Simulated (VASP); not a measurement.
**Lattice vibrations of CsPbCl3**

How does the lattice of CsPbCl3 vibrate? The start is a cell from a database of measured crystal structures.

Method: PBEsol; plane waves and PAW (Pb_d, Cs_sv, Cl), in VASP 6.6.1.

## 1. The structure

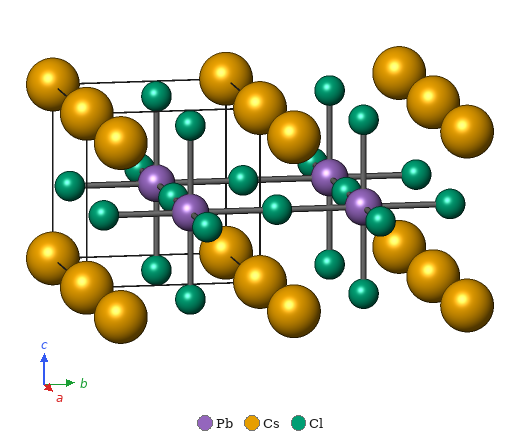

The starting structure, seen slightly off an axis (lead purple, caesium orange, chlorine teal). 2×2×1 cells are drawn. Some periodic images of atoms are drawn too.

Structure file:

```xyz
5
Lattice="5.6050 0.0000 0.0000 0.0000 5.6050 0.0000 0.0000 0.0000 5.6050" Properties=species:S:1:pos:R:3 pbc="T T T"
Pb    2.8025    2.8025    2.8025
Cs    0.0000    0.0000    0.0000
Cl    2.8025    0.0000    2.8025
Cl    0.0000    2.8025    2.8025
Cl    2.8025    2.8025    0.0000
```

## 2. Relax the host

Cell and atoms are relaxed first, so that later runs start from this functional's own cell.

The input, INCAR:

```
SYSTEM = CsPbCl3
PREC = Accurate
ENCUT = 350
EDIFF = 1E-06
NELM = 120
ISMEAR = 0
SIGMA = 0.05
LREAL = .FALSE.
ALGO = Normal
GGA = PS
NBANDS = 28
LORBIT = 11
LWAVE = .FALSE.
LCHARG = .FALSE.
KPAR = 4
LASPH = .TRUE.
IBRION = 2
NSW = 40
ISIF = 3
EDIFFG = -0.02
POTIM = 0.4
```

The input, POSCAR:

```
CsPbCl3
1.0
    5.6050000000      0.0000000000      0.0000000000
    0.0000000000      5.6050000000      0.0000000000
    0.0000000000      0.0000000000      5.6050000000
Pb Cs Cl
1 1 3
Direct
    0.5000000000      0.5000000000      0.5000000000
    0.0000000000      0.0000000000      0.0000000000
    0.5000000000      0.0000000000      0.5000000000
    0.0000000000      0.5000000000      0.5000000000
    0.5000000000      0.5000000000      0.0000000000
```

The input, KPOINTS:

```
Automatic mesh
0
Gamma
4 4 4
0 0 0
```

PAW data sets: Pb_d, Cs_sv and Cl (PBE family, release 64).

On the command line:

```sh
$ mpirun -np 4 vasp_std
```

Log:

```text
[banner, memory and clock lines left out]
running    4 mpi-ranks, on    1 nodes
 distrk:  each k-point on    1 cores,    4 groups
 distr:  one band on    1 cores,    1 groups

 POSCAR found type information on POSCAR PbCsCl
 POSCAR found :  3 types and       5 ions
|                                                                             |
|               ----> ADVICE to this user running VASP <----                  |
|                                                                             |
|     You enforced a specific xc type in the INCAR file but a different       |
|     [... a line on the potential file left out ...]
|     I HOPE YOU KNOW WHAT YOU ARE DOING!                                     |
|                                                                             |

 LDA part: xc-table for (Slater+PW92), standard interpolation
 POSCAR, INCAR and KPOINTS ok, starting setup
 FFT: planning ... GRIDC
 FFT: planning ... GRID_SOFT
 FFT: planning ... GRID
 WAVECAR not read
 entering main loop
       N       E                     dE             d eps       ncg     rms          rms(c)
DAV:   1     0.358455928706E+03    0.35846E+03   -0.15602E+04   560   0.106E+03
DAV:   2     0.238544374991E+02   -0.33460E+03   -0.32040E+03   672   0.294E+02
DAV:   3    -0.175788089388E+02   -0.41433E+02   -0.41059E+02   704   0.113E+02
DAV:   4    -0.190335843426E+02   -0.14548E+01   -0.14516E+01   764   0.273E+01
DAV:   5    -0.190681993398E+02   -0.34615E-01   -0.34600E-01   752   0.306E+00    0.535E+00
DAV:   6    -0.183878761344E+02    0.68032E+00   -0.13145E+00   732   0.122E+01    0.333E+00
DAV:   7    -0.183535964057E+02    0.34280E-01   -0.50577E-01   812   0.431E+00    0.158E+00
DAV:   8    -0.183620104439E+02   -0.84140E-02   -0.65570E-02   800   0.209E+00    0.259E-01
DAV:   9    -0.183615043618E+02    0.50608E-03   -0.13719E-02   824   0.950E-01    0.123E-01
DAV:  10    -0.183618960804E+02   -0.39172E-03   -0.13951E-03   688   0.246E-01    0.391E-02
DAV:  11    -0.183619822084E+02   -0.86128E-04   -0.16685E-04   736   0.907E-02    0.109E-02
DAV:  12    -0.183619865411E+02   -0.43328E-05   -0.28184E-05   772   0.595E-02    0.501E-03
DAV:  13    -0.183619864151E+02    0.12606E-06   -0.18715E-06   604   0.115E-02
   1 F= -.18361986E+02 E0= -.18361986E+02  d E =-.183620E+02
 curvature:   0.00 expect dE= 0.000E+00 dE for cont linesearch  0.000E+00
 trial: gam= 0.00000 g(F)=  0.000E+00 g(S)=  0.841E-03 ort = 0.000E+00 (trialstep = 0.100E+01)
 search vector abs. value=  0.841E-03
 bond charge predicted
       N       E                     dE             d eps       ncg     rms          rms(c)
DAV:   1    -0.183694069294E+02   -0.74204E-02   -0.18033E-01   764   0.439E+00    0.463E-01
DAV:   2    -0.183635052024E+02    0.59017E-02   -0.12434E-02   740   0.106E+00    0.153E-01
DAV:   3    -0.183625976641E+02    0.90754E-03   -0.34877E-03   724   0.578E-01    0.731E-02
DAV:   4    -0.183625719366E+02    0.25727E-04   -0.11227E-04   848   0.809E-02    0.405E-02
DAV:   5    -0.183625613357E+02    0.10601E-04   -0.24316E-05   672   0.473E-02    0.109E-02
DAV:   6    -0.183625592399E+02    0.20958E-05   -0.27238E-06   596   0.123E-02    0.183E-03
DAV:   7    -0.183625591644E+02    0.75556E-07   -0.30861E-07   388   0.549E-03
   2 F= -.18362559E+02 E0= -.18362559E+02  d E =-.572749E-03
 trial-energy change:   -0.000573  1 .order   -0.000558   -0.000841   -0.000274
 step:   1.3958(harm=  1.4832)  dis= 0.00000  next Energy=   -18.362614 (dE=-0.628E-03)
 reached required accuracy - stopping structural energy minimisation
```

Wall time 17 s (4 MPI ranks of AMD EPYC 7R43, shared host); peak memory 0.77 GiB; 66 s of CPU time.

The logs omit lines about the potential files and the build; timing stands in the text.

OUTCAR, selected parts (step 2):

```text
ion  position               nearest neighbor table
   1  0.500  0.500  0.500-   3 2.80   4 2.80   5 2.80   5 2.80   3 2.80   4 2.80
   2  0.000  0.000  0.000-
   3  0.500  0.000  0.500-   1 2.80   1 2.80
   4  0.000  0.500  0.500-   1 2.80   1 2.80
   5  0.500  0.500  0.000-   1 2.80   1 2.80

  LATTYP: Found a simple cubic cell.
 ALAT       =     5.6050000000

 Subroutine GETGRP returns: Found 48 space group operations
 (whereof 48 operations were pure point group operations)

The static configuration has the point symmetry O_h .

 Found     10 irreducible k-points:

   k-points           NKPTS =     10   k-points in BZ     NKDIM =     10   number of bands    NBANDS=     28

   dimension x,y,z NGX =    36 NGY =   36 NGZ =   36
   dimension x,y,z NGXF=    72 NGYF=   72 NGZF=   72

   ENCUT  =  350.0 eV  25.72 Ry    5.07 a.u.   8.55  8.55  8.55*2*pi/ulx,y,z

   NELECT =      44.0000    total number of electrons

 k-points in reciprocal lattice and weights: Automatic mesh
   0.00000000  0.00000000  0.00000000       0.016
   0.25000000  0.00000000  0.00000000       0.094
   0.50000000  0.00000000  0.00000000       0.047
   0.25000000  0.25000000  0.00000000       0.188
   0.50000000  0.25000000  0.00000000       0.188
   0.50000000  0.50000000  0.00000000       0.047
   0.25000000  0.25000000  0.25000000       0.125
   0.50000000  0.25000000  0.25000000       0.188
   0.50000000  0.50000000  0.25000000       0.094
   0.50000000  0.50000000  0.50000000       0.016

 average (electrostatic) potential at core
       1 -95.1512       2 -49.1486       3 -93.5949       4 -93.5949       5 -93.5949

 E-fermi :   1.8734

 k-point     1 :       0.0000    0.0000    0.0000
  band No.  band energies     occupation
    ...
     18      -0.9444      2.00000
     19      -0.9444      2.00000
     20      -0.8372      2.00000
     21      -0.8372      2.00000
     22      -0.8372      2.00000
     23       4.8867      0.00000
     24       5.8921      0.00000
     25       5.8921      0.00000
     26       6.7912      0.00000
     27       6.7912      0.00000
    ...

 k-point     2 :       0.2500    0.0000    0.0000
  band No.  band energies     occupation
    ...
     18      -0.9959      2.00000
     19      -0.9959      2.00000
     20      -0.8931      2.00000
     21      -0.8931      2.00000
     22      -0.7492      2.00000
     23       5.3965      0.00000
     24       6.2093      0.00000
     25       6.3036      0.00000
     26       6.4369      0.00000
     27       6.9113      0.00000
    ...

 k-point     3 :       0.5000    0.0000    0.0000
  band No.  band energies     occupation
    ...
     18      -1.0472      2.00000
     19      -1.0472      2.00000
     20      -0.9493      2.00000
     21      -0.9493      2.00000
     22      -0.0163      2.00000
     23       4.5871      0.00000
     24       6.2693      0.00000
     25       6.8162      0.00000
     26       6.9087      0.00000
     27       6.9087      0.00000
    ...

  Total        0.0621052      0.0621052      0.0621052      0.0000000      0.0000000     -0.0000000
  in kB        0.5625948      0.5625948      0.5625948      0.0000000      0.0000000     -0.0000000
  external PRESSURE =       0.5625948 kB  Pullay stress =       0.0000000 kB

  energy-cutoff  :      350.00
  volume of cell :      176.87
      direct lattice vectors                 reciprocal lattice vectors
     5.613247044  0.000000000 -0.000000000     0.178150007 -0.000000000 -0.000000000
     0.000000000  5.613247044 -0.000000000    -0.000000000  0.178150007 -0.000000000
     0.000000000  0.000000000  5.613247044     0.000000000  0.000000000  0.178150007

 POSITION                                       TOTAL-FORCE (eV/Angst)
 -----------------------------------------------------------------------------------
      2.80662      2.80662      2.80662         0.000000      0.000000      0.000000
      0.00000      0.00000      0.00000        -0.000000     -0.000000      0.000000
      2.80662      0.00000      2.80662        -0.000000     -0.000000      0.000000
      0.00000      2.80662      2.80662         0.000000     -0.000000      0.000000
      2.80662      2.80662     -0.00000        -0.000000     -0.000000      0.000000
 -----------------------------------------------------------------------------------
    total drift:                                0.000000      0.000000      0.000000

  FREE ENERGIE OF THE ION-ELECTRON SYSTEM (eV)
  ---------------------------------------------------
  free  energy   TOTEN  =       -18.3625591644 eV

  energy  without entropy=      -18.3625591644  energy(sigma->0) =      -18.36255916

 reached required accuracy - stopping structural energy minimisation

 total charge
# of ion       s       p       d       tot
------------------------------------------
    1        1.509   0.445   9.857  11.811
    2        1.849   4.703   0.012   6.564
    3        1.590   3.497   0.000   5.087
    4        1.590   3.497   0.000   5.087
    5        1.590   3.497   0.000   5.087
--------------------------------------------------
tot          8.127  15.639   9.869  33.635

[... 3 further parts left out ...]
```

CONTCAR:

```
CsPbCl3
   1.00000000000000
     5.6132470441593005    0.0000000000000000   -0.0000000000000000
     0.0000000000000000    5.6132470441593005   -0.0000000000000000
     0.0000000000000000    0.0000000000000000    5.6132470441593005
  Pb              Cs              Cl
     1     1     3
Direct
     0.5000000000000000    0.5000000000000000    0.5000000000000000
     0.0000000000000000    0.0000000000000000    0.0000000000000000
     0.5000000000000000    0.0000000000000000    0.5000000000000000
     0.0000000000000000    0.5000000000000000    0.5000000000000000
     0.5000000000000000    0.5000000000000000    0.0000000000000000
```

The gap is read on the k-mesh alone, so it is an upper bound where the band edges lie off the mesh. The PAW data sets were made with PBE, which is usual practice but a small mismatch for other functionals. The run keeps the 48 symmetry operations of its start, so it cannot find a distortion of lower symmetry.

Relaxation path:

```
step  energy less that of the first step (eV)  largest force (eV/Å)  pressure (GPa)  volume (Å³)
   1                                   0.0000                0.0000            0.17       176.09
   2                                  -0.0006                0.0000            0.06       176.87
```

| conventional cell, symmetrised | before | after | change |
| --- | --- | --- | --- |
| a (Å) | 5.605 | 5.613 | +0.1 % |
| b (Å) | 5.605 | 5.613 | +0.1 % |
| c (Å) | 5.605 | 5.613 | +0.1 % |
| volume (Å³/atom) | 35.22 | 35.37 | +0.4 % |

The relaxed structure:

```xyz
5
Lattice="5.6132 0.0000 0.0000 0.0000 5.6132 0.0000 0.0000 0.0000 5.6132" Properties=species:S:1:pos:R:3 pbc="T T T"
Pb    2.8066    2.8066    2.8066
Cs    0.0000    0.0000    0.0000
Cl    2.8066    0.0000    2.8066
Cl    0.0000    2.8066    2.8066
Cl    2.8066    2.8066    0.0000
```

This step gave:

| Property | Result |
| --- | --- |
| electronic steps | 20 |
| electrons | 44 |
| free energy (TOTEN) | -18.36 eV |
| Fermi energy | 1.873 eV |
| pressure | 0.05626 GPa |
| metallic | no |
| gap on the k-mesh | 1.821 eV |
| least direct gap on the k-mesh | 1.821 eV |

The run ended after 2 ionic steps, 0.001 eV below its first step, once forces and stress met EDIFFG = -0.02.

(Continued in part 2 of 4.)

[Lines on the potential files, build, host, timing and source positions are cut from VASP's logs without a mark.]

[Logs are printed without paths, hosts, clocks, repeated set-up lines and the standing remarks that a program may print on its own settings, such as how far it seeks lower states.]

[Hosts, paths, dates, database ids (printed as entryN), source tags and the programs' standing remarks are cut or masked in the printed files.]

[Runs that stopped without an error message from VASP are left out.]
